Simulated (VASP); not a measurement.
**Run report: FeC₂₃, single-point calculation (part 1 of 4)**

FeC₂₃ (defect cell, 24 atoms in the cell), computed with Kohn-Sham DFT of a periodic cell, PBEsol, DFT+U, VASP PAW PBE potentials, recommended, spin-polarised (VASP 6.6.1).

The structure derives from an entry of the Crystallography Open Database.

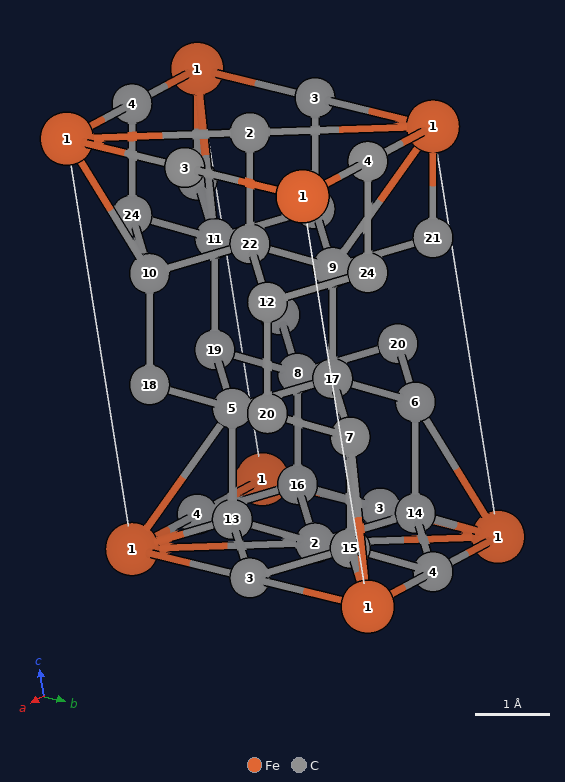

The input geometry (ball-and-stick view of the reduced cell, seen slightly off an axis; atoms are numbered from 1 in the order of the input). An atom can appear more than once, as a periodic image.

**INCAR**
```
PREC = Accurate
ENCUT = 450
EDIFF = 1E-5
ISMEAR = 0
SIGMA = 0.03
LREAL = Auto
LASPH = T
NELM = 120
ALGO = Normal
ISIF = 2
LWAVE = F
LCHARG = F
ISPIN = 2
MAGMOM = 4 0 0 0 0 0 0 0 0 0 0 0 0 0 0 0 0 0 0 0 0 0 0 0
LORBIT = 11
NUPDOWN = 4
LMAXMIX = 4
LDAU = T
LDAUTYPE = 2
LDAUL = 2 -1
LDAUU = 4 0
LDAUJ = 0 0
LDAUPRINT = 1
GGA = PS
NBANDS = 72
KPAR = 4
```

**KPOINTS**
```
Automatic mesh
0
Gamma
  3 4 4
```

**POSCAR**
```
FeC23
1.0
    0.0000000000      5.3503200000      5.3503200000
    3.5668800000      0.0000000000      3.5668800000
    3.5668800000      3.5668800000      0.0000000000
Fe C
1 23
Direct
    0.0000000000      0.0000000000      0.0000000000
    0.0000000000      0.0000000000      0.5000000000
    0.0000000000      0.5000000000      0.0000000000
    0.0000000000      0.5000000000      0.5000000000
    0.3333330000      0.0000000000      0.0000000000
    0.3333330000      0.0000000000      0.5000000000
    0.3333330000      0.5000000000      0.0000000000
    0.3333330000      0.5000000000      0.5000000000
    0.6666670000      0.0000000000      0.0000000000
    0.6666670000      0.0000000000      0.5000000000
    0.6666670000      0.5000000000      0.0000000000
    0.6666670000      0.5000000000      0.5000000000
    0.0833333333      0.1250000000      0.1250000000
    0.0833333333      0.1250000000      0.6250000000
    0.0833333333      0.6250000000      0.1250000000
    0.0833333333      0.6250000000      0.6250000000
    0.4166663333      0.1250000000      0.1250000000
    0.4166663333      0.1250000000      0.6250000000
    0.4166663333      0.6250000000      0.1250000000
    0.4166663333      0.6250000000      0.6250000000
    0.7500003333      0.1250000000      0.1250000000
    0.7500003333      0.1250000000      0.6250000000
    0.7500003333      0.6250000000      0.1250000000
    0.7500003333      0.6250000000      0.6250000000
```

Command:
```bash
cat potpaw_PBE.64/Fe/POTCAR potpaw_PBE.64/C/POTCAR > POTCAR
mpirun -np 4 vasp_std > vasp.out
```

**OSZICAR**
```
N       E                     dE             d eps       ncg     rms          rms(c)
DAV:   1     0.565299679545E+03    0.56530E+03   -0.44067E+04  4912   0.127E+03
DAV:   2    -0.142610371603E+03   -0.70791E+03   -0.64153E+03  5248   0.325E+02
DAV:   3    -0.219293948308E+03   -0.76684E+02   -0.74100E+02  5832   0.109E+02
DAV:   4    -0.222906720408E+03   -0.36128E+01   -0.35750E+01  6720   0.244E+01
DAV:   5    -0.223024785556E+03   -0.11807E+00   -0.11785E+00  6584   0.379E+00    0.609E+01
DAV:   6    -0.216277166462E+03    0.67476E+01   -0.31791E+01  7400   0.692E+01    0.312E+01
DAV:   7    -0.215639516423E+03    0.63765E+00   -0.50265E+01  6784   0.130E+02    0.411E+01
DAV:   8    -0.214080841394E+03    0.15587E+01   -0.51493E+00  7256   0.128E+01    0.193E+01
DAV:   9    -0.212673630476E+03    0.14072E+01   -0.45013E+00  7456   0.299E+01    0.348E+00
DAV:  10    -0.212752283601E+03   -0.78653E-01   -0.65256E-01  7200   0.404E+00    0.257E+00
DAV:  11    -0.212759136484E+03   -0.68529E-02   -0.25344E-02  7712   0.206E+00    0.152E+00
DAV:  12    -0.212763965817E+03   -0.48293E-02   -0.67082E-03  7432   0.500E-01    0.830E-01
DAV:  13    -0.212764880956E+03   -0.91514E-03   -0.22495E-03  6832   0.408E-01    0.528E-01
DAV:  14    -0.212765056384E+03   -0.17543E-03   -0.12249E-03  7112   0.347E-01    0.194E-01
DAV:  15    -0.212765092493E+03   -0.36109E-04   -0.13329E-04  7208   0.820E-02    0.500E-02
DAV:  16    -0.212765095034E+03   -0.25405E-05   -0.10634E-05  3944   0.287E-02
   1 F= -.21276510E+03 E0= -.21276446E+03  d E =-.126900E-02  mag=     4.0000
```

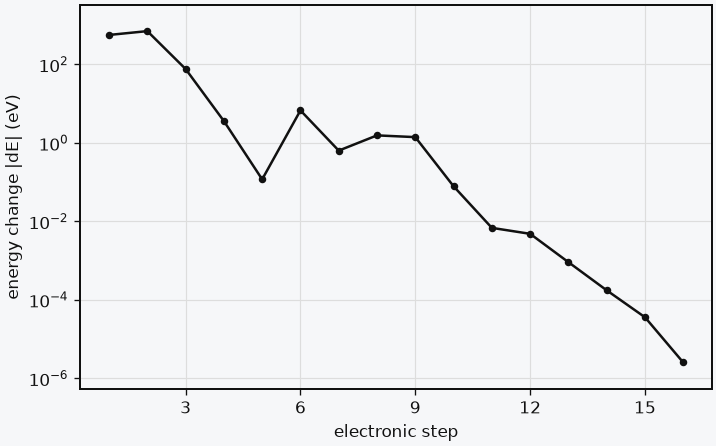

Convergence of the self-consistent field: energy change |dE| against the electronic step. It takes 16 electronic steps. The density is held fixed in the first few steps, and dE rises again when its update begins.

**Parts of OUTCAR**
```
PREC = Accurate
   ENCUT = 450
   EDIFF = 1E-5
   ISMEAR = 0
   LREAL = Auto
   LASPH = T
   NELM = 120
   ISIF = 2
   ISPIN = 2
   LORBIT = 11
   NUPDOWN = 4
   GGA = PS

 ion  position               nearest neighbor table
   1  0.000  0.000  0.000-  21 1.54  13 1.54  15 1.54  14 1.54   5 2.52   9 2.52  10 2.52  11 2.52
                             6 2.52   7 2.52   2 2.52   4 2.52   2 2.52   3 2.52   4 2.52   3 2.52
   2  0.000  0.000  0.500-  22 1.54  14 1.54  16 1.54  13 1.54   1 2.52   1 2.52
   3  0.000  0.500  0.000-  23 1.54  15 1.54  16 1.54  13 1.54   1 2.52   1 2.52
   4  0.000  0.500  0.500-  24 1.54  16 1.54  14 1.54  15 1.54   1 2.52   1 2.52
   5  0.333  0.000  0.000-  13 1.54  17 1.54  18 1.54  19 1.54   1 2.52
   6  0.333  0.000  0.500-  14 1.54  18 1.54  17 1.54  20 1.54   1 2.52
   7  0.333  0.500  0.000-  15 1.54  19 1.54  17 1.54  20 1.54   1 2.52
   8  0.333  0.500  0.500-  16 1.54  20 1.54  19 1.54  18 1.54
   9  0.667  0.000  0.000-  21 1.54  22 1.54  23 1.54  17 1.54   1 2.52
  10  0.667  0.000  0.500-  22 1.54  21 1.54  24 1.54  18 1.54   1 2.52
  11  0.667  0.500  0.000-  23 1.54  21 1.54  24 1.54  19 1.54   1 2.52
  12  0.667  0.500  0.500-  24 1.54  23 1.54  22 1.54  20 1.54
  13  0.083  0.125  0.125-   5 1.54   1 1.54   3 1.54   2 1.54
  14  0.083  0.125  0.625-   6 1.54   2 1.54   4 1.54   1 1.54
  15  0.083  0.625  0.125-   7 1.54   3 1.54   4 1.54   1 1.54
  16  0.083  0.625  0.625-   8 1.54   4 1.54   2 1.54   3 1.54
  17  0.417  0.125  0.125-   5 1.54   6 1.54   7 1.54   9 1.54
  18  0.417  0.125  0.625-   6 1.54   5 1.54   8 1.54  10 1.54
  19  0.417  0.625  0.125-   7 1.54   5 1.54   8 1.54  11 1.54
  20  0.417  0.625  0.625-   8 1.54   7 1.54   6 1.54  12 1.54
  21  0.750  0.125  0.125-   1 1.54   9 1.54  10 1.54  11 1.54
  22  0.750  0.125  0.625-   2 1.54  10 1.54   9 1.54  12 1.54
  23  0.750  0.625  0.125-   3 1.54  11 1.54   9 1.54  12 1.54
  24  0.750  0.625  0.625-   4 1.54  12 1.54  11 1.54  10 1.54

  LATTYP: Found a face centered orthorhombic cell.
 ALAT       =     5.0443300714
 B/A-ratio  =     1.7320508076
 C/A-ratio  =     2.4494897428

  Lattice vectors:

 A1 = (   0.0000000000,   5.3503200000,   5.3503200000)
 A2 = (  -3.5668800000,   1.7834400000,   5.3503200000)
 A3 = (   3.5668800000,  -0.0000000000,   3.5668800000)

Analysis of symmetry for initial positions (statically):
=====================================================================
 Subroutine PRICEL returns:
 Original cell was already a primitive cell.

 Routine SETGRP: Setting up the symmetry group for a
 face centered orthorhombic supercell.

 Subroutine GETGRP returns: Found  2 space group operations
 (whereof  2 operations were pure point group operations)
 out of a pool of  8 trial point group operations.

The static configuration has the point symmetry C_1h.

Analysis of symmetry for dynamics (positions and initial velocities):
=====================================================================
 Subroutine PRICEL returns:
 Original cell was already a primitive cell.

 Routine SETGRP: Setting up the symmetry group for a
 face centered orthorhombic supercell.

 Subroutine GETGRP returns: Found  2 space group operations
 (whereof  2 operations were pure point group operations)
 out of a pool of  8 trial point group operations.

The dynamic configuration has the point symmetry C_1h.

Analysis of structural, dynamic, and magnetic symmetry:
=====================================================================
 Subroutine PRICEL returns:
 Original cell was already a primitive cell.

 Routine SETGRP: Setting up the symmetry group for a
 face centered orthorhombic supercell.

 Subroutine GETGRP returns: Found  2 space group operations
 (whereof  2 operations were pure point group operations)
 out of a pool of  8 trial point group operations.

The overall configuration has the point symmetry C_1h.

 Subroutine INISYM returns: Found  2 space group operations
 (whereof  2 operations are pure point group operations),
 and found     1 'primitive' translations

----------------------------------------------------------------------------------------

                                     Primitive cell

  volume of cell :     136.1403

  direct lattice vectors                    reciprocal lattice vectors
     0.000000000  5.350320000  5.350320000    -0.093452354  0.093452354  0.093452354
     3.566880000  0.000000000  3.566880000     0.140178531 -0.140178531  0.140178531
     3.566880000  3.566880000  0.000000000     0.140178531  0.140178531 -0.140178531

  length of vectors
     7.566495107  5.044330071  5.044330071     0.161864226  0.242796338  0.242796338

  position of ions in fractional coordinates (direct lattice)
     0.000000000  0.000000000  0.000000000
     0.000000000  0.000000000  0.500000000
     0.000000000  0.500000000  0.000000000
     0.000000000  0.500000000  0.500000000
     0.333333000  0.000000000  0.000000000
     0.333333000  0.000000000  0.500000000
     0.333333000  0.500000000  0.000000000
     0.333333000  0.500000000  0.500000000
     0.666667000  0.000000000  0.000000000
     0.666667000  0.000000000  0.500000000
     0.666667000  0.500000000  0.000000000
     0.666667000  0.500000000  0.500000000
     0.083333333  0.125000000  0.125000000
     0.083333333  0.125000000  0.625000000
     0.083333333  0.625000000  0.125000000
     0.083333333  0.625000000  0.625000000
     0.416666333  0.125000000  0.125000000
     0.416666333  0.125000000  0.625000000
     0.416666333  0.625000000  0.125000000
     0.416666333  0.625000000  0.625000000
     0.750000333  0.125000000  0.125000000
     0.750000333  0.125000000  0.625000000
     0.750000333  0.625000000  0.125000000
     0.750000333  0.625000000  0.625000000

  ion indices of the primitive-cell ions
   primitive index   ion index
                 1           1
                 2           2
                 3           3
                 4           4
                 5           5
                 6           6
                 7           7
                 8           8
                 9           9
                10          10
                11          11
                12          12
                13          13
                14          14
                15          15
                16          16
                17          17
                18          18
                19          19
                20          20
                21          21
                22          22
                23          23
                24          24

----------------------------------------------------------------------------------------

 KPOINTS: Automatic mesh

Automatic generation of k-mesh.
 Grid dimensions read from file:
 generate k-points for:    3    4    4

 Generating k-lattice:

  Cartesian coordinates                     Fractional coordinates (reciprocal lattice)
    -0.031150785  0.031150785  0.031150785     0.333333333  0.000000000  0.000000000
     0.035044633 -0.035044633  0.035044633     0.000000000  0.250000000  0.000000000
     0.035044633  0.035044633 -0.035044633     0.000000000  0.000000000  0.250000000

  Length of vectors
     0.053954742  0.060699085  0.060699085

  Shift w.r.t. Gamma in fractional coordinates (k-lattice)
     0.000000000  0.000000000  0.000000000

 -----------------------------------------------------------------------------
|                                                                             |
|           W    W    AA    RRRRR   N    N  II  N    N   GGGG   !!!           |
|           W    W   A  A   R    R  NN   N  II  NN   N  G    G  !!!           |
|           W    W  A    A  R    R  N N  N  II  N N  N  G       !!!           |
|           W WW W  AAAAAA  RRRRR   N  N N  II  N  N N  G  GGG   !            |
|           WW  WW  A    A  R   R   N   NN  II  N   NN  G    G                |
|           W    W  A    A  R    R  N    N  II  N    N   GGGG   !!!           |
|                                                                             |
|     Your reciprocal lattice and k-lattice belong to different lattice       |
|     classes:                                                                |
|                                                                             |
|        The reciprocal lattice is body-centered orthorhombic,                |
|        whereas your k-lattice is base-centered monoclinic.                  |
|                                                                             |
|     Results are often still useful ...                                      |
|                                                                             |
 -----------------------------------------------------------------------------

 WARNING: IBZKPT: internal override: KBLOWUP is changed to .FALSE.
      ... skipping the blow-up phase ...

 Subroutine IBZKPT returns following result:
 ===========================================

 Found     17 irreducible k-points:

 Following reciprocal coordinates:
            Coordinates               Weight
  0.000000  0.000000  0.000000      1.000000
  0.333333  0.000000  0.000000      2.000000
  0.000000  0.250000  0.000000      4.000000
  0.333333  0.250000  0.000000      4.000000
 -0.333333  0.250000  0.000000      4.000000
  0.000000  0.500000  0.000000      2.000000
  0.333333  0.500000  0.000000      4.000000
  0.000000  0.250000  0.250000      2.000000
  0.333333  0.250000  0.250000      2.000000
 -0.333333  0.250000  0.250000      2.000000
  0.000000  0.500000  0.250000      4.000000
  0.333333  0.500000  0.250000      4.000000
 -0.333333  0.500000  0.250000      4.000000
  0.000000 -0.250000  0.250000      2.000000
  0.333333 -0.250000  0.250000      4.000000
  0.000000  0.500000  0.500000      1.000000
  0.333333  0.500000  0.500000      2.000000
   k-points           NKPTS =     17   k-points in BZ     NKDIM =     17   number of bands    NBANDS=     72
   number of dos      NEDOS =    301   number of ions     NIONS =     24
   total plane-waves  NPLWV =  69984
   dimension x,y,z NGX =    54 NGY =   36 NGZ =   36
   dimension x,y,z NGXF=   108 NGYF=   72 NGZF=   72
   ions per type =               1  23
   NGX,Y,Z   is equivalent  to a cutoff of  11.86, 11.86, 11.86 a.u.
   NGXF,Y,Z  is equivalent  to a cutoff of  23.73, 23.73, 23.73 a.u.
 SYSTEM =  unknown system
   PREC   = accura    normal or accurate (medium, high low for compatibility)
   ISTART =      0    job   : 0-new  1-cont  2-samecut
   ICHARG =      2    charge: 1-file 2-atom 10-const
   ISPIN  =      2    spin polarized calculation?
   LNONCOLLINEAR =      F non collinear calculations
   LSORBIT =      F    spin-orbit coupling
   LASPH  =      T    aspherical Exc in radial PAW
   ENCUT  =  450.0 eV  33.07 Ry    5.75 a.u.  13.09  8.73  8.73*2*pi/ulx,y,z
   NELM   =    120;   NELMIN=  2; NELMDL= -5     # of ELM steps
   EDIFF  = 0.1E-04   stopping-criterion for ELM
   LREAL  =      T    real-space projection
   EDIFFG = 0.1E-03   stopping-criterion for IOM
   NSW    =      0    number of steps for IOM
   IBRION =     -1    ionic relax: 0-MD 1-quasi-New 2-CG
   NFREE  =      0    steps in history (QN), initial steepest desc. (CG)
   ISIF   =      2    stress and relaxation
   ISYM   =      2    0-nonsym 1-usesym 2-fastsym
   POTIM  = 0.5000    time-step for ionic-motion
   TEBEG  =    0.0;   TEEND  =   0.0 temperature during run
   PSTRESS=    0.0 pullay stress
   NELECT =     100.0000    total number of electrons
   NUPDOWN=       4.0000    fix difference up-down
   EMIN   =  10.00;   EMAX   =-10.00  energy-range for DOS
   EFERMI =   0.00;   METHOD = LEGACY
   ISMEAR =     0;   SIGMA  =   0.03  broadening in eV -4-tet -1-fermi 0-gaus
   EFERMI_NEDOS =   21; number of points for ismear=-14 and -15
   IALGO  =     38    algorithm
   IMIX   =      4    mixing-type and parameters
     AMIX     =   0.40;   BMIX     =  1.00
     AMIX_MAG =   1.60;   BMIX_MAG =  1.00
  volume/ion in A,a.u.               =       5.67        38.28
  Fermi-wavevector in a.u.,A,eV,Ry     =   1.477109  2.791331 29.685890  2.181851
  Thomas-Fermi vector in A             =   2.591554
   LORBIT       =     11    0 simple, 1 ext, 2 COOP (PROOUT), +10 PAW based schemes
 LDA+U is selected, type is set to LDAUTYPE =  2
   angular momentum for each species LDAUL =     2   -1
   U (eV)           for each species LDAUU =   4.0  0.0
   J (eV)           for each species LDAUJ =   0.0  0.0
   GGA     = PS    functional components
   LHFCALC =     F    Hartree Fock is set to
   AEXX    =    0.0000 exact exchange contribution
   IVDW    =     0    specifies the selected vdW correction
   LEPSILON=     F    determine dielectric tensor
   LRPA    =     F    only Hartree local field effects (RPA)
 spin polarized calculation
 Gauss-broadening in eV      SIGMA  =   0.03
  energy-cutoff  :      450.00
  volume of cell :      136.14
 maximum number of plane-waves:      2968
 NGX is ok and might be reduce to    54
   NGX = 27   NGY = 17   NGZ = 17

atom =   1  type =  1  l = 2

 onsite density matrix

spin component  1

  1.0208 -0.0155 -0.0015  0.0114 -0.0006
 -0.0155  1.0216 -0.0011 -0.0155  0.0020
 -0.0015 -0.0011  0.9888  0.0012  0.0000
  0.0114 -0.0155  0.0012  1.0208  0.0010
 -0.0006  0.0020  0.0000  0.0010  0.9888

spin component  2

  0.8023 -0.0024 -0.0090  0.0024 -0.0001
 -0.0024  0.8019 -0.0038 -0.0024  0.0065
 -0.0090 -0.0038  0.1675  0.0046 -0.0000
  0.0024 -0.0024  0.0046  0.8023  0.0078
 -0.0001  0.0065 -0.0000  0.0078  0.1676

 occupancies and eigenvectors
```

Time and hardware: the PBEsol+U single point behind this (24 atoms in its input) needed 3.5 min (wall time) on 4 MPI ranks of Intel Xeon Platinum 8559C (Emerald Rapids). The host was shared with other jobs, which can slow a run.
